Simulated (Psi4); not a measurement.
**M06-L/cc-pVTZ run of NClO (nitrosyl chloride)**

What is the vertical ionisation energy of NClO (nitrosyl chloride) at M06-L/cc-pVTZ? 

The results are computed with Psi4 1.11.

21 further runs of the same task are left out: 21 that didn't finish.

**Measured values to compare with.**

NIST CCCBDB quotes, for the gas: dipole moment 1.9 D.

The runs below are set against these values where they give the same quantity.

### Step 1. The molecule

The species is NClO (3 atoms), meant as a singlet with charge 0. As SMILES, `O=NCl`. The shape is that of a PBE0-D4/def2-TZVP optimisation.

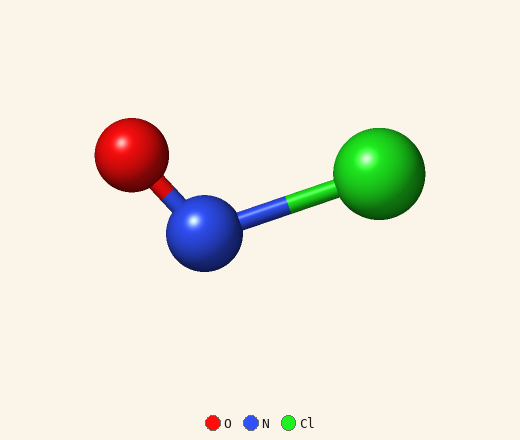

Viewed from a chosen angle; oxygen red, nitrogen blue, chlorine green.

### Step 2. Energy and forces at M06-L/cc-pVTZ

File job.json:

```json
{
 "schema_name": "qcschema_input",
 "schema_version": 1,
 "molecule": {
  "schema_name": "qcschema_molecule",
  "schema_version": 2,
  "symbols": ["O", "N", "Cl"],
  "geometry": [1.8898773, -0.63935104, 0.97109246, 0.09836024, -1.1329853, -0.06772778, -1.98823755, 1.77237413, -0.90336468],
  "molecular_charge": 0,
  "molecular_multiplicity": 1,
  "fix_symmetry": "c1",
  "fix_com": true,
  "fix_orientation": true
 },
 "driver": "gradient",
 "model": {
  "method": "m06-l",
  "basis": "cc-pVTZ"
 },
 "keywords": {
  "puream": true,
  "e_convergence": 1e-09,
  "d_convergence": 1e-08,
  "scf_type": "pk",
  "dft_radial_points": 99,
  "dft_spherical_points": 590,
  "scf_properties": ["QUADRUPOLE", "DIPOLE", "MAYER_INDICES"]
 }
}
```

Command:

```sh
$ psi4 --qcschema job.json -n 1 --memory 2200MB
```

stdout:

```text
[...]
  Running in c1 symmetry.
[...]
  Nuclear repulsion =   86.249462504847060
[...]
  Multiplicity = 1
[...]
  Nalpha       = 16
  Nbeta        = 16
[...]
    Number of basis functions: 94
[...]
   @RKS iter   1:  -590.09833293020870   -2.68130e-01   3.57018e-03 DIIS/ADIIS
[...]
   @RKS iter  12:  -590.14004165485574   -7.61702e-12   4.93688e-09 DIIS
[...]
    Orbital Energies [Eh]
    ---------------------
    Doubly Occupied:
       1A   -101.184512     2A    -19.137636     3A    -14.394470
       4A     -9.401451     5A     -7.108769     6A     -7.102228
       7A     -7.099988     8A     -1.272613     9A     -0.798687
      10A     -0.672050    11A     -0.532249    12A     -0.531636
      13A     -0.498663    14A     -0.296568    15A     -0.285609
      16A     -0.274645
[...]
  @RKS Final Energy:  -590.14004165485574
   => Energetics <=
    Nuclear Repulsion Energy =             86.2494625048470596
    One-Electron Energy =                -983.9032157303726080
    Two-Electron Energy =                 351.1170850772309109
    DFT Exchange-Correlation Energy =     -43.6033735065611054
    Empirical Dispersion Energy =           0.0000000000000000
    VV10 Nonlocal Energy =                  0.0000000000000000
    Total Energy =                       -590.1400416548557359
[...]
 Multipole Moments:
 ------------------------------------------------------------------------------------
     Multipole            Electronic (a.u.)      Nuclear  (a.u.)        Total (a.u.)
 ------------------------------------------------------------------------------------
 L = 1.  Multiply by 2.5417464519 to convert [e a0] to [Debye]
 Dipole X            :         18.5293782          -17.9924983            0.5368799
 Dipole Y            :        -17.5540594           17.0846548           -0.4694046
 Dipole Z            :          8.3074757           -8.0625543            0.2449214
 Magnitude           :                                                    0.7540340
 L = 2.  Multiply by 1.3450342976 to convert [e a0^2] to [Debye ang]
 Quadrupole XX       :       -113.3989048           95.8433183          -17.5555866
 Quadrupole XY       :         70.4872004          -70.3527586            0.1344418
[...]
  -Total Gradient:
     Atom            X                  Y                   Z
    ------   -----------------  -----------------  -----------------
       1       -0.015146164973    -0.002830590269    -0.008638171649
       2        0.007884194595     0.011799222220     0.005607001632
       3        0.007269400698    -0.008969942642     0.003035117387
[...]
```

The result, in JSON:

```text
{
 "driver": "gradient",
 "model": {
  "method": "m06-l",
  "basis": "cc-pVTZ"
 },
 "success": true,
 "return_result": [-0.015146164973305454, -0.0028305902686494855, -0.008638171648688964, 0.007884194595195071, 0.011799222219821714, 0.005607001631820929, 0.007269400697952941, -0.008969942641646078, 0.0030351173866241046],
 "properties": {
  "calcinfo_nbasis": 94,
  "calcinfo_nmo": 94,
  "calcinfo_nalpha": 16,
  "calcinfo_nbeta": 16,
  "calcinfo_natom": 3,
  "nuclear_repulsion_energy": 86.24946250484706,
  "return_energy": -590.1400416548557,
  "return_gradient": [-0.015146164973305454, -0.0028305902686494855, -0.008638171648688964, 0.007884194595195071, 0.011799222219821714, 0.005607001631820929, 0.007269400697952941, -0.008969942641646078, 0.0030351173866241046],
  "scf_one_electron_energy": -983.9032157303726,
  "scf_two_electron_energy": 351.1170850772309,
  "scf_xc_energy": -43.603373506561105,
  "scf_dipole_moment": [0.5368799376774227, -0.46940461060718164, 0.24492137099252353],
  "scf_total_energy": -590.1400416548557,
  "scf_total_gradient": [-0.015146164973305454, -0.0028305902686494855, -0.008638171648688964, 0.007884194595195071, 0.011799222219821714, 0.005607001631820929, 0.007269400697952941, -0.008969942641646078, 0.0030351173866241046],
  "scf_iterations": 12
 }
}
```

Run time: 27 s. Hardware: 1 thread of Intel Xeon Platinum 8488C (Sapphire Rapids), shared host; peak memory 1.1 GiB.

### Step 3. The doublet cation

File job.in:

```
memory 2200 MB

molecule molecule1 {
  1 2
  O
  N 1 1.126583
  Cl 2 1.943838 1 113.93011
  units angstrom
  symmetry c1
  no_reorient
  no_com
}

set reference uks
set puream true
set e_convergence 1e-09
set d_convergence 1e-08
set scf_type pk
set dft_radial_points 99
set dft_spherical_points 590
set maxiter 100

E, wfn = gradient('m06-l/cc-pVTZ', return_wfn=True)
oeprop(wfn, 'WIBERG_LOWDIN_INDICES', 'QUADRUPOLE', 'DIPOLE', title='M06-L')
```

Command:

```sh
$ psi4 -n 1 job.in job.out
```

job.out:

```text
[...]
  Running in c1 symmetry.
[...]
  Nuclear repulsion =   86.249460500242350
[...]
  Multiplicity = 2
[...]
  Nalpha       = 16
  Nbeta        = 15
[...]
    Number of basis functions: 94
[...]
   @UKS iter   1:  -589.70210928703580    1.28093e-01   2.48573e-03 DIIS/ADIIS
[...]
   @UKS iter  16:  -589.72771661683441   -1.34150e-11   8.54830e-09 DIIS
[...]
   @S^2 Observed:                7.576693993E-01
[...]
    Orbital Energies [Eh]
    ---------------------
    Alpha Occupied:
       1A   -101.545415     2A    -19.468994     3A    -14.722158
       4A     -9.753784     5A     -7.472627     6A     -7.451706
       7A     -7.451164     8A     -1.583498     9A     -1.132846
      10A     -0.980583    11A     -0.847302    12A     -0.829029
      13A     -0.809043    14A     -0.614992    15A     -0.605071
      16A     -0.599281
    Alpha Virtual:
      17A     -0.468503    18A     -0.413350    19A     -0.040476
      20A      0.076491    21A      0.084573    22A      0.118135
      23A      0.126625    24A      0.127186    25A      0.136649
[...]
  @UKS Final Energy:  -589.72771661683441
   => Energetics <=
    Nuclear Repulsion Energy =             86.2494605002423498
    One-Electron Energy =                -973.5525229993643279
    Two-Electron Energy =                 340.8010124153157676
    DFT Exchange-Correlation Energy =     -43.2256665330282246
    Empirical Dispersion Energy =           0.0000000000000000
    VV10 Nonlocal Energy =                  0.0000000000000000
    Total Energy =                       -589.7277166168344138
[...]
  -Total Gradient:
     Atom            X                  Y                   Z
    ------   -----------------  -----------------  -----------------
       1        0.028769279461     0.050775561430    -0.000000000000
       2       -0.026350553161    -0.070095751159     0.000000000000
       3       -0.002407948399     0.019313095416    -0.000000000000
[...]
 Multipole Moments:
 ------------------------------------------------------------------------------------
     Multipole            Electronic (a.u.)      Nuclear  (a.u.)        Total (a.u.)
 ------------------------------------------------------------------------------------
 L = 1.  Multiply by 2.5417464519 to convert [e a0] to [Debye]
 Dipole X            :          0.3396566           -0.7528396           -0.4131830
 Dipole Y            :         -0.2864591            0.5928822            0.3064231
 Dipole Z            :          0.0000000            0.0000000            0.0000000
 Magnitude           :                                                    0.5144077
 L = 2.  Multiply by 1.3450342976 to convert [e a0^2] to [Debye ang]
 Quadrupole XX       :        -99.9501793           89.8514243          -10.0987550
 Quadrupole XY       :         67.7404970          -70.2584096           -2.5179126
[...]
```

Wall time 38 s (1 thread of Intel Xeon Platinum 8488C (Sapphire Rapids), shared host); peak memory 1.1 GiB.

### Step 4. Outcome

Level: M06-L/cc-pVTZ.

```
                                          quantity          value
                        singlet NClO: total energy  -590.14004 Eh
                       singlet NClO: dipole moment         1.92 D
                         singlet NClO: HOMO energy       -7.47 eV
                         singlet NClO: LUMO energy       -4.55 eV
                       singlet NClO: HOMO–LUMO gap        2.92 eV
            singlet NClO: largest force on an atom     0.908 eV/Å
                      doublet cation: total energy  -589.72772 Eh
doublet cation: HOMO energy (highest over α and β)      -15.72 eV
 doublet cation: LUMO energy (lowest over α and β)      -14.92 eV
                              doublet cation: ⟨S²⟩          0.758
          doublet cation: largest force on an atom     3.851 eV/Å
vertical ionisation energy (to the doublet cation)      11.220 eV
```

Removing an electron at fixed nuclei costs 11.22 eV (1083 kJ/mol). The largest force (singlet NClO) is 0.91 eV/Å: the shape isn't a stationary point for this species at this level. The negative HOMO energy of the first species, 7.47 eV, lies 3.75 eV below that difference. At M06-L/cc-pVTZ: Experiment gives 1.90 D for the dipole moment (NIST CCCBDB), so the computed value is 0.02 D (0.9 %) too high.
